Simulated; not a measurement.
Si (charge −2): single-point calculation (part 1 of 3)

System: Si (defect cell, 53 atoms in the cell, total charge −2).
Method: DFT PBE, scalar-relativistic, plane waves, PAW, spin-polarised.

The structure derives from an entry of the Crystallography Open Database. Figures and captions count atoms from 1; the log counts them from 0 in places.

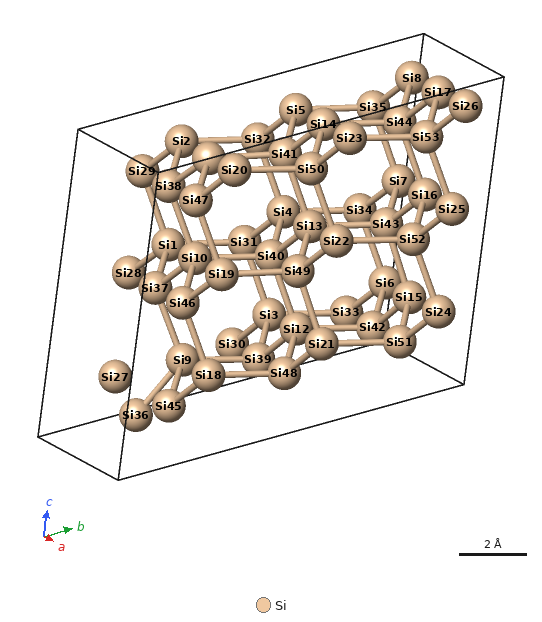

The input geometry (ball-and-stick view of the cell of the calculation, seen slightly off an axis; atoms are numbered from 1 in the order of the input). Near neighbours in the crystal (not all of them lie inside the picture): Si has 4 Si at 2.31 to 2.40 Å; Si has 3 Si at 2.31 to 2.34 Å.

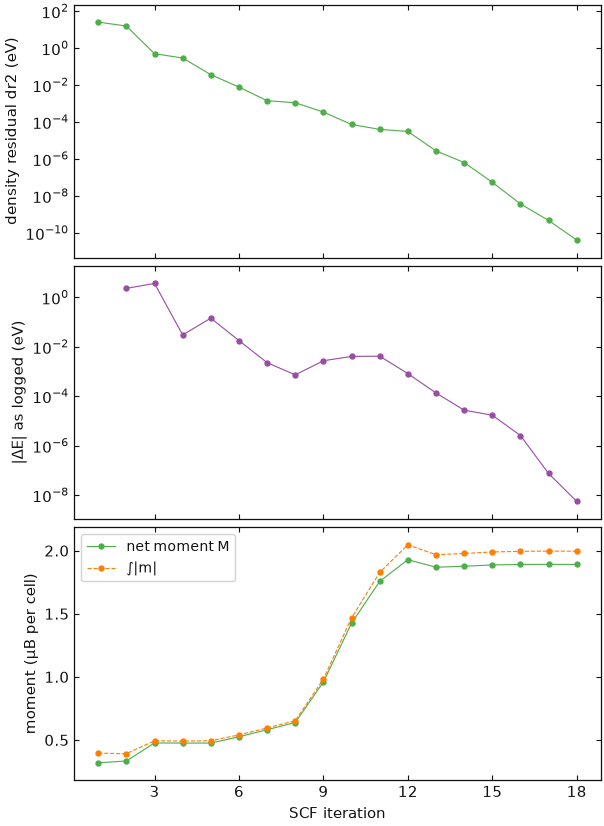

Convergence of the self-consistent field: density residual dr2, size of the energy change and magnetic moment against the SCF iteration. The residual falls at every step. The net moment goes from 0.3 to 1.9 μB per cell.

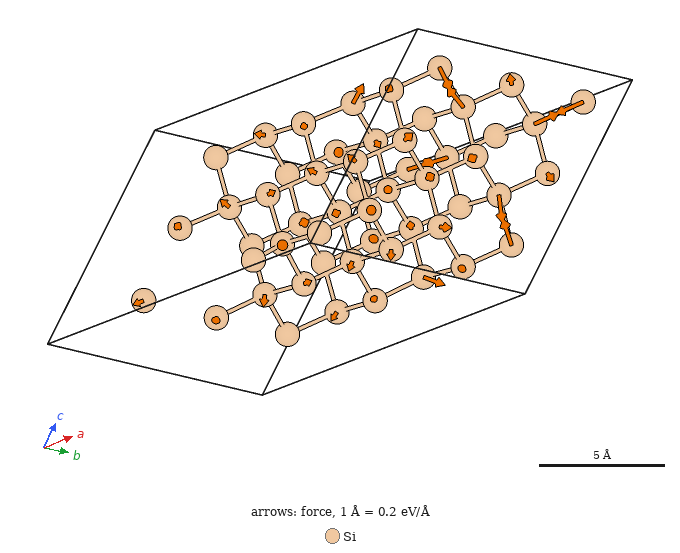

Forces on the atoms as orange arrows (ball-and-stick view of the cell of the calculation, seen at an oblique angle); the smallest are left out. The largest act on Si8 (0.31 eV/Å); Si44 (0.29 eV/Å); Si20, Si24 (0.27 eV/Å); Si26 (0.26 eV/Å), among others. Atoms are counted from 1 in the order of the input and aren't labelled in the picture. 

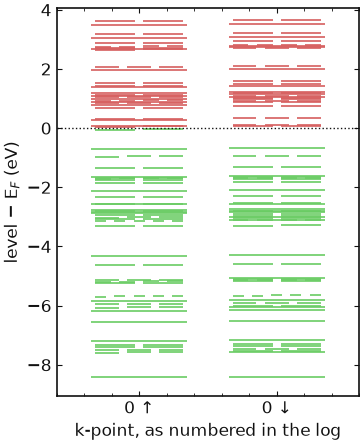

Kohn–Sham levels near the Fermi level (dotted) at the few k-points that the log prints; levels within 0.02 eV of each other stand side by side. Among these points the highest filled and lowest empty levels are 0.10 eV apart, which is the gap on the mesh.

These pictures come from the run below.

The input
```yaml
crystal:
  lattice:
    - [0.0, 8.14068, 8.14068]
    - [8.14068, 0.0, 8.14068]
    - [8.14068, 8.14068, 0.0]
  atoms:
    - { symbol: Si, position: [0.2489574886, 0.2516896596, 0.5818927019] }
    - { symbol: Si, position: [0.2491700609, 0.2512850045, 0.918048095] }
    - { symbol: Si, position: [0.2489500079, 0.5817478643, 0.251840963] }
    - { symbol: Si, position: [0.2458762925, 0.5847927847, 0.5848137837] }
    - { symbol: Si, position: [0.2491177608, 0.5814710612, 0.9178382697] }
    - { symbol: Si, position: [0.2491150964, 0.9178129562, 0.2513997194] }
    - { symbol: Si, position: [0.2490701513, 0.9175964447, 0.5818111686] }
    - { symbol: Si, position: [0.2480745609, 0.9174489063, 0.9174351538] }
    - { symbol: Si, position: [0.5828114734, 0.2537790711, 0.2538957699] }
    - { symbol: Si, position: [0.5795822001, 0.2517605466, 0.5843814173] }
    - { symbol: Si, position: [0.5841032682, 0.2532363633, 0.9094347158] }
    - { symbol: Si, position: [0.5795168623, 0.5842898908, 0.2519300996] }
    - { symbol: Si, position: [0.5796517253, 0.5843735453, 0.5844600527] }
    - { symbol: Si, position: [0.5822783919, 0.5845086228, 0.9165642222] }
    - { symbol: Si, position: [0.5840558221, 0.9092600665, 0.2534092281] }
    - { symbol: Si, position: [0.5822415811, 0.9164398939, 0.5846693474] }
    - { symbol: Si, position: [0.5820681251, 0.9166522485, 0.9167725608] }
    - { symbol: Si, position: [0.9158209664, 0.2517414779, 0.2518315876] }
    - { symbol: Si, position: [0.9162993227, 0.2520036792, 0.5792103175] }
    - { symbol: Si, position: [0.9126758634, 0.2502556112, 0.9182841748] }
    - { symbol: Si, position: [0.9162421627, 0.5792018946, 0.2520671302] }
    - { symbol: Si, position: [0.9132545959, 0.5841481133, 0.5842908903] }
    - { symbol: Si, position: [0.9137099419, 0.5840098644, 0.9182986809] }
    - { symbol: Si, position: [0.9126406319, 0.9182201609, 0.2503963504] }
    - { symbol: Si, position: [0.9136676268, 0.9181641269, 0.5841815021] }
    - { symbol: Si, position: [0.9129035346, 0.9184036348, 0.9183781406] }
    - { symbol: Si, position: [0.1611827157, 0.1669099868, 0.1671242247], spin: 0.2 }
    - { symbol: Si, position: [0.1615290803, 0.1666180355, 0.5053317481], spin: 0.2 }
    - { symbol: Si, position: [0.1622227418, 0.1678493326, 0.8350582235] }
    - { symbol: Si, position: [0.1614823418, 0.505075113, 0.1668792792], spin: 0.2 }
    - { symbol: Si, position: [0.162704658, 0.501331651, 0.5014678872] }
    - { symbol: Si, position: [0.1631514671, 0.5008890028, 0.8348329343] }
    - { symbol: Si, position: [0.1622013576, 0.8349393112, 0.1678424167] }
    - { symbol: Si, position: [0.1631033073, 0.8348026391, 0.5010044297] }
    - { symbol: Si, position: [0.1624187993, 0.8349513811, 0.8352284522] }
    - { symbol: Si, position: [0.6335469454, 0.1222726696, 0.1224667554], spin: 0.2 }
    - { symbol: Si, position: [0.4969934603, 0.166188531, 0.5029640901] }
    - { symbol: Si, position: [0.4972333112, 0.1663913725, 0.8339886655] }
    - { symbol: Si, position: [0.4969870323, 0.5028559213, 0.1663144264] }
    - { symbol: Si, position: [0.4955055222, 0.5015341857, 0.5017069156] }
    - { symbol: Si, position: [0.4971761235, 0.5023346771, 0.8340777364] }
    - { symbol: Si, position: [0.4971782477, 0.8338873693, 0.1665089452] }
    - { symbol: Si, position: [0.4971327972, 0.8339798791, 0.5024854765] }
    - { symbol: Si, position: [0.4979960812, 0.8339373848, 0.8340958761] }
    - { symbol: Si, position: [0.8301591181, 0.166747499, 0.1668069867] }
    - { symbol: Si, position: [0.8300148494, 0.1684021789, 0.5004689328] }
    - { symbol: Si, position: [0.831547336, 0.1670882188, 0.8340096219] }
    - { symbol: Si, position: [0.8299622022, 0.5003879289, 0.1685314093] }
    - { symbol: Si, position: [0.8300351365, 0.5006360436, 0.5006897731] }
    - { symbol: Si, position: [0.8320958397, 0.5004518689, 0.8338544281] }
    - { symbol: Si, position: [0.831492013, 0.8341602486, 0.1670471239] }
    - { symbol: Si, position: [0.832070489, 0.8337220161, 0.500593976] }
    - { symbol: Si, position: [0.8319244837, 0.8336860205, 0.8338510616] }
magnetization:
  spin_polarized: true
total_charge: -2
basis:
  ecutwfc: 420
  fft_grid_basis: typed
kpoints:
  mp_grid: { grid: [1, 1, 1] }
hamiltonian:
  xc: pbe
  pseudopotentials: { kind: paw }
scf:
  occupations: { method: gaussian, width: 0.05 }
output:
  forces: true
  stress: false
  eigenvalues: true
  bader: true
  write_density: true
  volumetric_format: npy
  populations: true
```

Run as:
```bash
dft run input.yaml --threads 4 --pin off --max-ram 10240MiB --backend cpu --events-out ev --progress --plain --runs-dir out
```

Output
```
Engine: dft, aarch64-unknown-linux-gnu
Pseudopotentials: kind: paw
Pseudopotential: Si, paw, valence charge 4, recommended cutoff 420 eV (normal), Si.paw
Functional definition: PBE
  parameter kappa = 0.804
  parameter beta = 0.06672455060314922
  exchange = pbe_x(kappa = kappa, mu = beta*pi^2/3)
  correlation = pbe_c(beta = beta)
Crystal: 53 atoms, lattice volume = 1078.977 Å³
Basis set: ecut = 420 eV, 21187 PW (Γ), exchange–correlation on 160×160×160 points (8 copies of the dense FFT grid, shifted against one another)
Bands: 161, of which v1, the nominal top of the filled ones, is band 107 counted from 1 (106 counted from 0)
Symmetry: 1 space group operations
Space group: P1 (ITA 1), of the structure as read, at distance tolerance 1.0e-4 Å
Magnetic group: BNS 1.1 (UNI 1), of the structure as read, at distance tolerance 1.0e-4 Å
k-points: 1
Non-local potential: Si, projectors of the file, l = 0: 2, l = 1: 2, l = 2: 2
PAW form: soft (Blöchl's): semilocal exchange-correlation on the pseudo side does not see the compensation charge
PAW one-centre angular grid: Si, 110 points (default); XC on 64 Gauss nodes
Initial density: superposition of atomic densities (chi_scale 0.1, normalization cell)
Starting moments: Σ|m| = 0.8 μB on 4 of 53 sites
Initial wavefunctions: pseudopotential atomic-orbital guess
Functional: x = pbe(κ = 0.804, μ = 0.2195149727645171), c = pbe(β = 0.06672455060314922)
```

Time and hardware: the run behind this (53 atoms in its input) took 6.3 min on 4 threads of Arm Neoverse N1, with a peak memory of 1.4 GiB. The host was shared, so the time is rough. The program was a development build.
